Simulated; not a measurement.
# The antisite Si_C in SiC (F-43m) at charge −1

One charge state (−1) of a antisite in SiC (F-43m), run in a cell of 54 host atoms with 1 C taken out and 1 Si put in.

Calculated with an electronic-structure code; plane-wave PAW DFT, r2SCAN; relaxation and single points of a defect supercell at fixed charge in a uniform background.

**1. The structure**

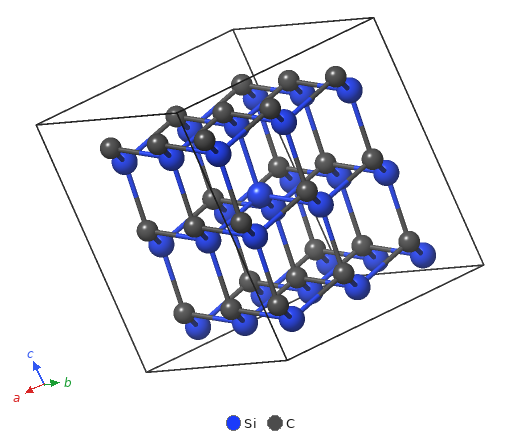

The starting structure, seen slightly off an axis (silicon blue, carbon dark grey).

The cell holds 54 atoms: 28 Si and 26 C. Cell: a = 9.242 Å, b = 9.242 Å, c = 9.242 Å, α = 60.0°, β = 60.0°, γ = 60.0°. It derives from SiC (space group F-43m). Nearest the centre at fractional (0.417, 0.417, 0.417): Si28 at 0.00 Å, Si29 at 1.89 Å, Si33 at 1.89 Å, Si45 at 1.89 Å, Si27 at 1.89 Å, C46 at 3.08 Å, C34 at 3.08 Å, C16 at 3.08 Å. The cell carries charge −1.

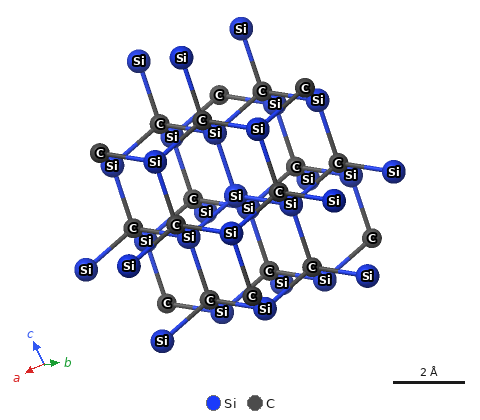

The atoms within 5 Å of the centre.

Known beforehand: the electronic dielectric constant, 7.06, and the static one, 10.43, computed on the host (DFPT, PBEsol, on the r2SCAN cell), and a cell off the functional's own equilibrium shifts the ionic part.

The cell's shortest repeat is 9.2 Å.

The run is spin-polarised, with the moment locked to 1 μB.

**2. Relaxation, r2SCAN**

Random displacements of about 0.05 Å break the site symmetry at the start, so that the relaxation can reach a distorted minimum if there is one. Forces are taken on a 2×2×2 shifted mesh. The cell holds 1 electron more than the neutral one, with a uniform background that keeps it neutral on the whole. The electron count is odd, so at least one spin is unpaired; this run locks the moment at 1 μB.

Input file qm1_M1.relax/input.yaml:

```yaml
crystal:
  lattice:
    - [0.0, 6.53488873, 6.53488873]
    - [6.53488873, 0.0, 6.53488873]
    - [6.53488873, 6.53488873, 0.0]
  atoms:
    - { symbol: Si, position: [0.0, 0.0, 0.0] }
    - { symbol: C, position: [0.08333333, 0.08333333, 0.08333333] }
    - { symbol: Si, position: [0.0, 0.0, 0.33333333] }
    - { symbol: C, position: [0.08333333, 0.08333333, 0.41666667] }
    - { symbol: Si, position: [0.0, 0.0, 0.66666667] }
    - { symbol: C, position: [0.08333333, 0.08333333, 0.75] }
    - { symbol: Si, position: [0.0, 0.33333333, 0.0] }
    - { symbol: C, position: [0.08333333, 0.41666667, 0.08333333] }
    - { symbol: Si, position: [0.0, 0.33333333, 0.33333333] }
    - { symbol: C, position: [0.08333333, 0.41666667, 0.41666667] }
    - { symbol: Si, position: [0.0, 0.33333333, 0.66666667] }
    - { symbol: C, position: [0.08333333, 0.41666667, 0.75] }
    - { symbol: Si, position: [0.0, 0.66666667, 0.0] }
    - { symbol: C, position: [0.08333333, 0.75, 0.08333333] }
    - { symbol: Si, position: [0.0, 0.66666667, 0.33333333] }
    - { symbol: C, position: [0.08333333, 0.75, 0.41666667] }
    - { symbol: Si, position: [0.0, 0.66666667, 0.66666667] }
    - { symbol: C, position: [0.08333333, 0.75, 0.75] }
    - { symbol: Si, position: [0.33333333, 0.0, 0.0] }
    - { symbol: C, position: [0.41666667, 0.08333333, 0.08333333] }
    - { symbol: Si, position: [0.33333333, 0.0, 0.33333333] }
    - { symbol: C, position: [0.41666667, 0.08333333, 0.41666667] }
    - { symbol: Si, position: [0.33333333, 0.0, 0.66666667] }
    - { symbol: C, position: [0.41666667, 0.08333333, 0.75] }
    - { symbol: Si, position: [0.33333333, 0.33333333, 0.0] }
    - { symbol: C, position: [0.41666667, 0.41666667, 0.08333333] }
    - { symbol: Si, position: [0.33333333, 0.33333333, 0.33333333] }
    - { symbol: Si, position: [0.41666667, 0.41666667, 0.41666667] }
    - { symbol: Si, position: [0.33333333, 0.33333333, 0.66666667] }
    - { symbol: C, position: [0.41666667, 0.41666667, 0.75] }
    - { symbol: Si, position: [0.33333333, 0.66666667, 0.0] }
    - { symbol: C, position: [0.41666667, 0.75, 0.08333333] }
    - { symbol: Si, position: [0.33333333, 0.66666667, 0.33333333] }
    - { symbol: C, position: [0.41666667, 0.75, 0.41666667] }
    - { symbol: Si, position: [0.33333333, 0.66666667, 0.66666667] }
    - { symbol: C, position: [0.41666667, 0.75, 0.75] }
    - { symbol: Si, position: [0.66666667, 0.0, 0.0] }
    - { symbol: C, position: [0.75, 0.08333333, 0.08333333] }
    - { symbol: Si, position: [0.66666667, 0.0, 0.33333333] }
    - { symbol: C, position: [0.75, 0.08333333, 0.41666667] }
    - { symbol: Si, position: [0.66666667, 0.0, 0.66666667] }
    - { symbol: C, position: [0.75, 0.08333333, 0.75] }
    - { symbol: Si, position: [0.66666667, 0.33333333, 0.0] }
    - { symbol: C, position: [0.75, 0.41666667, 0.08333333] }
    - { symbol: Si, position: [0.66666667, 0.33333333, 0.33333333] }
    - { symbol: C, position: [0.75, 0.41666667, 0.41666667] }
    - { symbol: Si, position: [0.66666667, 0.33333333, 0.66666667] }
    - { symbol: C, position: [0.75, 0.41666667, 0.75] }
    - { symbol: Si, position: [0.66666667, 0.66666667, 0.0] }
    - { symbol: C, position: [0.75, 0.75, 0.08333333] }
    - { symbol: Si, position: [0.66666667, 0.66666667, 0.33333333] }
    - { symbol: C, position: [0.75, 0.75, 0.41666667] }
    - { symbol: Si, position: [0.66666667, 0.66666667, 0.66666667] }
    - { symbol: C, position: [0.75, 0.75, 0.75] }
  host:
    repeats: [3, 3, 3]
    atoms:
      - { symbol: Si, position: [0.0, 0.0, 0.0] }
      - { symbol: C, position: [0.25, 0.25, 0.25] }
total_charge: -1
basis:
  ecutwfc: 500
  xc_grid: 2
hamiltonian:
  xc: r2scan
  pseudopotentials: { kind: paw, paw: { folder: soft_1 } }
kpoints:
  mp_grid: { grid: [2, 2, 2], shift: [0.5, 0.5, 0.5] }
magnetization:
  spin_polarized: true
  initial_magnetization: 1
  spin_locking: { lock_magnetization: hard }
scf:
  occupations: { method: fixed }
  max_iter: 100
output:
  forces: true
  charged_corrections:
    epsilon: 7.06
    static_epsilon: 10.43
    defect_position: [0.416667, 0.416667, 0.416667]
relax:
  f_tol: 0.02
  max_steps: 80
  random_displacement: { amplitude: 0.05, seed: 5664 }
checkpoint:
  write: "../qm1_M1.relax.run"
  compress: false
  write_wavefunctions: true
  write_every: 100000
```

Command:

```sh
$ dft run input.yaml --threads 4 --pin off --max-ram 7536MiB --backend cpu --events-out ev --progress --plain --runs-dir out
```

Numbers of over 12 decimals in the logs are rounded to 6 here.

Log:

```text
[... repeated set-up lines and file paths are left out, and long positions are rounded to six places ...]
Warning: This run holds its total moment fixed (magnetization.spin_locking.lock_magnetization: hard) and mixes its density by anderson or broyden (scf.mixing.algorithm, typed or taken by auto). [...]
Engine: dft, aarch64-unknown-linux-gnu
Pseudopotentials: kind: paw
Pseudopotential: Si, paw, valence charge 4, recommended cutoff 500 eV (meta_gga), soft_1/Si.paw
Pseudopotential: C, paw, valence charge 4, recommended cutoff 500 eV (meta_gga), soft_1/C.paw
Functional definition: r2SCAN
  parameter k0 = 0.174
  parameter k1 = 0.065
  parameter a1 = 4.9479
  exchange = r2scan_x(k0 = k0, k1 = k1, a1 = a1)
  correlation = r2scan_c
Crystal: 54 atoms, lattice volume = 558.142 Å³
Basis set: ecut = 500 eV, 14163 PW (Γ), exchange–correlation on 144×144×144 points (8 copies of the dense FFT grid, shifted against one another)
Bands: 163, of which v1, the nominal top of the filled ones, is band 109 counted from 1 (108 counted from 0)
Symmetry: 1 space group operations
k-points: 4 of 8 (time reversal used)
Non-local potential: Si, projectors of the file, l = 0: 2, l = 1: 2, l = 2: 1
Non-local potential: C, projectors of the file, l = 0: 2, l = 1: 2, l = 2: 1
PAW form: soft (Blöchl's): semilocal exchange-correlation on the pseudo side does not see the compensation charge
PAW frozen core: Si, regenerated for the run's functional (the file was generated under x = pbe(κ = 0.804, μ = 0.219515), c = pbe(β = 0.066725))
PAW frozen core: C, regenerated for the run's functional (the file was generated under x = pbe(κ = 0.804, μ = 0.219515), c = pbe(β = 0.066725))
PAW one-centre angular grid: Si, 302 points (default); XC on 160 Gauss nodes
PAW one-centre angular grid: C, 302 points (default); XC on 219 of its mesh's 2255 points in the sphere
Initial density: superposition of atomic densities (chi_scale 0.1, normalization cell)
Starting moments: Σ|m| = 1 μB on 54 of 54 sites
Initial wavefunctions: pseudopotential atomic-orbital guess
Functional: x = r2scan, c = r2scan; τ floored in thin density (d = 2e-4 eV/Å³)
SCF iter   1: F=—  HF=-24463.400189 eV  |F-HF|=—  |Δ(HF+E_count)|=         —  Δρ=7.08e-2 (↑6.97e-2 ↓7.08e-2)  dr2=1.35e2  dr2_τ=3.61e0  dr2_m=8.93e-3  M=1.000 μB ∫|m|=1.000 μB  β_m=1.20  ethr=3.10e-3  ⟨swp⟩=6.0  Hψ=4602  notcnv=0  defer=412
preconditioner: auto → Resta (q_TF=auto, 2.331 Å⁻¹)  ε∞=3.9  [insulator: Δε(μ)=0.123 eV  Ē_g=13.567 eV  n_scr=112 (ndim 8)  ℏωp=23.2 eV  f_vac=0.000  ε∞_Penn≈3.9]
spin=Collinear: Resta preconditioning applied to the charge; magnetization (m = ρ↑ − ρ↓) channel mixes plain (no charge-response kernel on spin).
SCF iter   2: F=—  HF=-24437.508773 eV  |F-HF|=—  |Δ(HF+E_count)|=    2.59e1  Δρ=4.15e-2 (↑4.13e-2 ↓4.15e-2)  dr2=4.52e1  dr2_τ=1.81e-1  dr2_m=3.79e-4  M=1.000 μB ∫|m|=1.031 μB  β_m=1.20  ethr=3.10e-3  ⟨swp⟩=3.0  Hψ=2297  notcnv=0  defer=415  κ⁻¹=1.0e0(r=1)
SCF iter   3: F=—  HF=-24429.080986 eV  |F-HF|=—  |Δ(HF+E_count)|=    8.43e0  Δρ=1.58e-2 (↑1.58e-2 ↓1.58e-2)  dr2=3.97e0  dr2_τ=1.72e-2  dr2_m=3.19e-4  M=1.000 μB ∫|m|=1.074 μB  β_m=1.20  ethr=3.10e-3  ⟨swp⟩=3.0  Hψ=2081  notcnv=0  defer=410  κ⁻¹=6.3e-2(r=2)
SCF iter   4: F=—  HF=-24429.406567 eV  |F-HF|=—  |Δ(HF+E_count)|=   3.26e-1  Δρ=1.03e-2 (↑1.03e-2 ↓1.02e-2)  dr2=1.36e0  dr2_τ=7.09e-3  dr2_m=5.22e-5  M=1.000 μB ∫|m|=1.057 μB  β_m=1.20  ethr=1.83e-3  ⟨swp⟩=3.0  Hψ=1920  notcnv=0  defer=413  κ⁻¹=4.0e-3(r=3)
SCF iter   5: F=—  HF=-24429.608994 eV  |F-HF|=—  |Δ(HF+E_count)|=   2.02e-1  Δρ=1.29e-3 (↑1.29e-3 ↓1.24e-3)  dr2=3.39e-2  dr2_τ=3.66e-4  dr2_m=1.01e-4  M=1.000 μB ∫|m|=1.036 μB  β_m=1.20  ethr=6.28e-4  ⟨swp⟩=3.0  Hψ=1644  notcnv=0  defer=418  κ⁻¹=7.5e-5(r=4)
SCF iter   6: F=—  HF=-24429.610901 eV  |F-HF|=—  |Δ(HF+E_count)|=   1.91e-3  Δρ=6.44e-4 (↑6.37e-4 ↓6.44e-4)  dr2=8.74e-3  dr2_τ=7.19e-5  dr2_m=3.80e-5  M=1.000 μB ∫|m|=1.048 μB  β_m=1.20  ethr=1.56e-5  ⟨swp⟩=3.4  Hψ=1653  notcnv=0  defer=420  κ⁻¹=3.1e-5(r=5)
SCF iter   7: F=—  HF=-24429.611469 eV  |F-HF|=—  |Δ(HF+E_count)|=   5.69e-4  Δρ=3.15e-4 (↑3.09e-4 ↓3.15e-4)  dr2=1.38e-3  dr2_τ=7.73e-6  dr2_m=3.82e-6  M=1.000 μB ∫|m|=1.047 μB  β_m=1.20  ethr=4.03e-6  ⟨swp⟩=3.4  Hψ=2137  notcnv=0  defer=420  κ⁻¹=6.6e-6(r=6)
SCF iter   8: F=—  HF=-24429.611859 eV  |F-HF|=—  |Δ(HF+E_count)|=   3.90e-4  Δρ=1.40e-4 (↑1.38e-4 ↓1.40e-4)  dr2=2.60e-4  dr2_τ=2.66e-6  dr2_m=2.74e-6  M=1.000 μB ∫|m|=1.043 μB  β_m=1.20  ethr=6.38e-7  ⟨swp⟩=2.1  Hψ=1684  notcnv=0  defer=420  κ⁻¹=2.4e-6(r=7)
SCF iter   9: F=—  HF=-24429.611998 eV  |F-HF|=—  |Δ(HF+E_count)|=   1.39e-4  Δρ=3.70e-5 (↑3.48e-5 ↓3.70e-5)  dr2=2.49e-5  dr2_τ=1.19e-7  dr2_m=3.13e-7  M=1.000 μB ∫|m|=1.044 μB  β_m=1.20  ethr=1.20e-7  ⟨swp⟩=2.1  Hψ=1649  notcnv=0  defer=420  κ⁻¹=2.1e-7(r=8)
SCF iter  10: F=—  HF=-24429.612001 eV  |F-HF|=—  |Δ(HF+E_count)|=   3.94e-6  Δρ=1.90e-5 (↑1.85e-5 ↓1.90e-5)  dr2=6.47e-6  dr2_τ=4.26e-8  dr2_m=7.20e-8  M=1.000 μB ∫|m|=1.045 μB  β_m=1.20  ethr=4.61e-9  ⟨swp⟩=4.0  Hψ=3657  notcnv=0  κ⁻¹=1.5e-7(r=8)
SCF iter  11: F=—  HF=-24429.612001 eV  |F-HF|=—  |Δ(HF+E_count)|=   1.66e-8  Δρ=6.27e-6 (↑6.27e-6 ↓6.19e-6)  dr2=6.84e-7  dr2_τ=4.32e-9  dr2_m=3.16e-8  M=1.000 μB ∫|m|=1.045 μB  β_m=1.20  ethr=2.98e-9  ⟨swp⟩=4.0  Hψ=3090  notcnv=0  κ⁻¹=2.4e-7(r=8)
SCF iter  12: F=-24429.612002 eV  HF=-24429.612002 eV  |F-HF|=6.45e-8  |Δ(HF+E_count)|=   2.83e-7  Δρ=3.34e-6 (↑3.34e-6 ↓3.28e-6)  dr2=1.86e-7  dr2_τ=1.12e-9  dr2_m=1.81e-9  M=1.000 μB ∫|m|=1.044 μB  ethr=3.15e-10  ⟨swp⟩=3.0  Hψ=2860  notcnv=0
SCF 1 converged in 12 iterations: F = -24429.612002 eV  dr2 = 1.86e-7
  greatest PAW one-centre occupation: 0.788 electrons in one spin orbital (limit 2), on the Si atom at site 27 (counted from 0), in its partial waves of l = 0
relax step   1: F+E_penalty+E_count = -24429.61200184 eV  Δ(F+E_penalty+E_count) = +0.000e0 eV  max|allowed force component| = 8.865e0 eV/Å  Δτ_max = 0.0000 Å  (12 SCF iters, dr2 threshold 1.00e-5 eV, accepted)
[... the SCF cycles and remarks between the steps are left out from here to the last step ...]
relax step   2: F+E_penalty+E_count = -24435.68865709 eV  Δ(F+E_penalty+E_count) = -6.077e0 eV  max|allowed force component| = 2.122e0 eV/Å  Δτ_max = 0.1900 Å  (8 SCF iters, dr2 threshold 1.00e-4 eV, accepted)
relax step   3: F+E_penalty+E_count = -24436.74661174 eV  Δ(F+E_penalty+E_count) = -1.058e0 eV  max|allowed force component| = 3.530e-1 eV/Å  Δτ_max = 0.1139 Å  (8 SCF iters, dr2 threshold 1.00e-4 eV, accepted)
[...]
SCF iter   2: F=—  HF=-24436.764023 eV  |F-HF|=—  |Δ(HF+E_count)|=   1.43e-5  Δρ=8.04e-5 (↑8.04e-5 ↓8.00e-5)  dr2=1.67e-4  dr2_τ=1.92e-7  dr2_m=6.37e-8  M=1.000 μB ∫|m|=1.036 μB  β_m=1.20  ethr=1.48e-7  ⟨swp⟩=2.0  Hψ=1841  notcnv=0  defer=419  κ⁻¹=1.0e0(r=1)
SCF iter   3: F=—  HF=-24436.764004 eV  |F-HF|=—  |Δ(HF+E_count)|=   1.89e-5  Δρ=3.54e-5 (↑3.46e-5 ↓3.54e-5)  dr2=2.71e-5  dr2_τ=6.19e-8  dr2_m=2.03e-8  M=1.000 μB ∫|m|=1.036 μB  β_m=1.20  ethr=7.68e-8  ⟨swp⟩=2.5  Hψ=1543  notcnv=0  defer=393  κ⁻¹=2.2e-1(r=2)
SCF iter   4: F=—  HF=-24436.763779 eV  |F-HF|=—  |Δ(HF+E_count)|=   2.25e-4  Δρ=1.49e-5 (↑1.47e-5 ↓1.49e-5)  dr2=4.91e-6  dr2_τ=1.39e-8  dr2_m=4.99e-9  M=1.000 μB ∫|m|=1.036 μB  β_m=1.20  ethr=1.25e-8  ⟨swp⟩=2.0  Hψ=1465  notcnv=0  defer=388  κ⁻¹=8.9e-3(r=3)
SCF iter   5: F=—  HF=-24436.763779 eV  |F-HF|=—  |Δ(HF+E_count)|=   3.65e-7  Δρ=4.83e-6 (↑4.83e-6 ↓4.16e-6)  dr2=4.14e-7  dr2_τ=1.56e-9  dr2_m=6.50e-9  M=1.000 μB ∫|m|=1.036 μB  β_m=1.20  ethr=2.26e-9  ⟨swp⟩=2.0  Hψ=1640  notcnv=0  defer=388  κ⁻¹=6.8e-4(r=4)
SCF iter   6: F=—  HF=-24436.763779 eV  |F-HF|=—  |Δ(HF+E_count)|=   8.52e-8  Δρ=2.59e-6 (↑2.46e-6 ↓2.59e-6)  dr2=1.34e-7  dr2_τ=4.32e-10  dr2_m=8.18e-10  M=1.000 μB ∫|m|=1.036 μB  β_m=1.20  ethr=4.61e-11  ⟨swp⟩=4.1  Hψ=3796  notcnv=0  κ⁻¹=4.6e-4(r=5)
SCF iter   7: F=—  HF=-24436.763779 eV  |F-HF|=—  |Δ(HF+E_count)|=   2.32e-8  Δρ=9.13e-7 (↑7.48e-7 ↓9.13e-7)  dr2=1.25e-8  dr2_τ=6.00e-11  dr2_m=5.10e-10  M=1.000 μB ∫|m|=1.036 μB  β_m=1.20  ethr=4.61e-11  ⟨swp⟩=4.0  Hψ=3620  notcnv=0  κ⁻¹=7.0e-5(r=6)
SCF iter   8: F=-24436.763779 eV  HF=-24436.763779 eV  |F-HF|=1.22e-9  |Δ(HF+E_count)|=   6.89e-9  Δρ=4.97e-7 (↑4.97e-7 ↓4.83e-7)  dr2=3.92e-9  dr2_τ=1.72e-11  dr2_m=1.89e-11  M=1.000 μB ∫|m|=1.036 μB  ethr=5.74e-12  ⟨swp⟩=3.1  Hψ=2858  notcnv=0
SCF 6 converged in 8 iterations: F = -24436.763779 eV  dr2 = 3.92e-9
relax step   6: F+E_penalty+E_count = -24436.76377926 eV  Δ(F+E_penalty+E_count) = -9.934e-4 eV  max|allowed force component| = 3.777e-3 eV/Å  Δτ_max = 0.0038 Å  (8 SCF iters, accepted)
NSCF: frozen V_eff on 4 k-points
the band table was solved once a step of the walk had ended and its energy, with any forces and stress, was formed, with the checks that follow a solve (7738 applications of the Hamiltonian). They found nothing against the state; [...]
iter 1 solved again at ethr=1.81e-12 eV; its pass at ethr=3.10e-3 eV (dr2=3.93e-9 eV) is discarded
SCF iter   1: F=—  HF=-24436.763779 eV  |F-HF|=—  |Δ(HF+E_count)|=         —  Δρ=4.97e-7 (↑4.97e-7 ↓4.84e-7)  dr2=3.92e-9  dr2_τ=1.71e-11  dr2_m=1.90e-11  M=1.000 μB ∫|m|=1.036 μB  β_m=1.20  ethr=1.81e-12  ⟨swp⟩=2.9  Hψ=4613  notcnv=0
SCF iter   2: F=-24436.763779 eV  HF=-24436.763779 eV  |F-HF|=8.37e-10  |Δ(HF+E_count)|=  6.69e-10  Δρ=3.69e-7 (↑3.69e-7 ↓3.68e-7)  dr2=2.25e-9  dr2_τ=8.79e-12  dr2_m=6.86e-13  M=1.000 μB ∫|m|=1.036 μB  ethr=1.81e-12  ⟨swp⟩=2.0  Hψ=1995  notcnv=0
SCF 7 converged in 2 iterations: F = -24436.763779 eV  dr2 = 2.25e-9
NSCF: frozen V_eff on 4 k-points
the band table was solved once a step of the walk had ended and its energy, with any forces and stress, was formed, with the checks that follow a solve (4880 applications of the Hamiltonian). They found nothing against the state; [...]
SCF converged after 2 iterations
Stability not checked: this state was not tested for a lower state beside it, because the mixer in use, unlike msr1, does not test its closes by its own steps (another_mixer; see scf.mixing.algorithm and scf.lower_state_search)
Magnetization: 1.0000 μB (109.0000 up, 108.0000 down)
Absolute magnetization: 1.0396 μB (∫|ρ↑−ρ↓|, with the PAW one-centre terms)
Spin contamination: 0.0011 ħ² per cell (⟨S²⟩ above its minimum at these occupations)
Per-site moments (μB) at R_I (Å): [(0.00446004, 0.778352), (0.00456592, 0.779082), (0.00410738, 0.761172), [... 51 left out ...]
Free energy (F): -24436.763779 eV
Harris-Foulkes:  -24436.763779 eV  (|F-HF|=8.37e-10)
Internal energy: -24436.763779 eV  (E = F + TS)
E sigma→0 (E₀):  -24436.763779 eV
Fermi energy:    11.879035 (↑ 12.069226, ↓ 10.119094) eV
--- Per-component energies (eV) ---
  E_band       = 730.798265
  E_kinetic    = 3609.351711
  E_local      = -2513.694698  (includes V_loc(G=0)·N_el)
  E_nonlocal   = 1201.343149
  E_hartree    = 866.614079
  E_xc         = -2765.820199
  E_vxc        = -3197.112318  (∫ρ·V_xc dr)
  E_paw        = -17158.344123  (= ΣΔE_a)
  E_vpaw       = -250.460488  (= ΣTr[D̂ρ^β])
  E_aug_tail   = 0.000408  (compensation charges beyond the density's cutoff)
  E_vtau       = 148.142378  (kinetic-family band-sum trace: ∫τ·v_τ [+ j·A + Jᵃ·Aᵃ] dr)
  E_ewald      = -7673.429860
  E_core_change = -2.784248  (= ΣΔE_core)
  E_smearing   = -0.000000  (= −TS)
  E_closure    = 0.000000  (closes the sum)
  E_deformation_potential = -18.309416  (in the stress; not in F)
  Σ components = -24436.763779   (vs F -24436.763779, Δ=0.00e0)
--- Forces (eV/Å), atoms counted from 1 ---
  atom   1  Si    -0.00049770    -0.00026459     0.00086941
  atom   2  C     -0.00007394    -0.00019820     0.00027646
  [... 9 atoms left out ...]
  atom  12  C     -0.00022767     0.00177838    -0.00084664
  [... 3 atoms left out ...]
  atom  16  C      0.00036690    -0.00007150     0.00036561
  [... 10 atoms left out ...]
  atom  27  Si     0.00228138     0.00208475     0.00342331
  atom  28  Si     0.00006832     0.00112169     0.00082803
  atom  29  Si    -0.00218125    -0.00370774     0.00203166
  atom  30  C      0.00056222     0.00064007     0.00046219
  [... 2 atoms left out ...]
  atom  33  Si    -0.00275532     0.00094529    -0.00168301
  atom  34  C      0.00111934     0.00103152     0.00080943
  [... 10 atoms left out ...]
  atom  45  Si     0.00143817    -0.00379931    -0.00255430
  atom  46  C      0.00097048     0.00075961     0.00084801
  [... 8 atoms left out ...]
  max |Σ_I F_I| component: 1.04e-3 eV/Å
--- Charged-cell corrections in eV (Makov–Payne, q = -1.000 e, ε = 10.430) ---
  F (periodic)     = -24436.763779  (uncorrected; the corrections below are reported, never added to it)
  E_corr1          = +0.242156  (monopole, q²α_M/2εL)
  F Makov-Payne    = -24436.521623  (F + E_corr1; no measured alignment; for a localised charge, not one spread in a band: unchecked)
  no potential alignment in this run, which stands beside a crystal: run the host's input off dft write-host-input, and read the two finished runs by dft place-levels (neither reads a slab, a wire or a sheet, whose cell leaves a vacuum)
--- Band table (eV; the first three rows and the last of 8) ---
  k-point 0 ↑: bands = ["-6.6482", "-5.5635", "-4.9151", "-4.9150", [... 155 left out ...] "18.2604", "18.3505", "18.3923", "18.3924"]
  k-point 1 ↑: bands = ["-6.2864", "-5.9149", "-5.5418", "-5.2429", [... 155 left out ...] "18.1471", "18.2213", "18.2776", "18.3257"]
  [... further k-points left out ...]
--- Relaxed structure (6 steps of the walk, 6 accepted, 0 SCFs on fresh bases) ---
  F+E_penalty+E_count = -24436.76377926 eV   max|allowed force component| = 3.777e-3 eV/Å
  atoms:
    - { symbol: Si, position: [-5.7271691993030736e-5, -0.000237, 0.000275] }
    - { symbol: C, position: [0.083379, 0.083195, 0.083701] }
    [... 9 atoms left out ...]
    - { symbol: C, position: [0.077541, 0.416925, 0.755440] }
    [... 3 atoms left out ...]
    - { symbol: C, position: [0.077534, 0.754946, 0.417424] }
    [... 10 atoms left out ...]
    - { symbol: Si, position: [0.322319, 0.322140, 0.322648] }
    - { symbol: Si, position: [0.416398, 0.416219, 0.416725] }
    - { symbol: Si, position: [0.322761, 0.322569, 0.698703] }
    - { symbol: C, position: [0.417020, 0.416836, 0.755537] }
    [... 2 atoms left out ...]
    - { symbol: Si, position: [0.322750, 0.698192, 0.323090] }
    - { symbol: C, position: [0.417015, 0.755032, 0.417344] }
    [... 10 atoms left out ...]
    - { symbol: Si, position: [0.698378, 0.322575, 0.323083] }
    - { symbol: C, position: [0.755216, 0.416835, 0.417343] }
    [... 8 atoms left out ...]
```

Elapsed: 6.4 min, on 4 threads of Arm Neoverse V1, shared host; peak memory 3.2 GiB; 25 min of CPU time.

(Part 1 of 2 ends here.)

[Logs are printed without paths, hosts, clocks, repeated set-up lines and the standing remarks that a program may print on its own settings, such as how far it seeks lower states.]

[Hosts, paths, dates, database ids (printed as entryN), source tags and the programs' standing remarks are cut or masked in the printed files.]

[A defect's name tells the site on which it was built; relaxed atoms can leave that site.]

[For some hosts the program warned that the k-mesh of the response run may be too coarse for force constants and the static dielectric constant; such warnings are not shown here.]
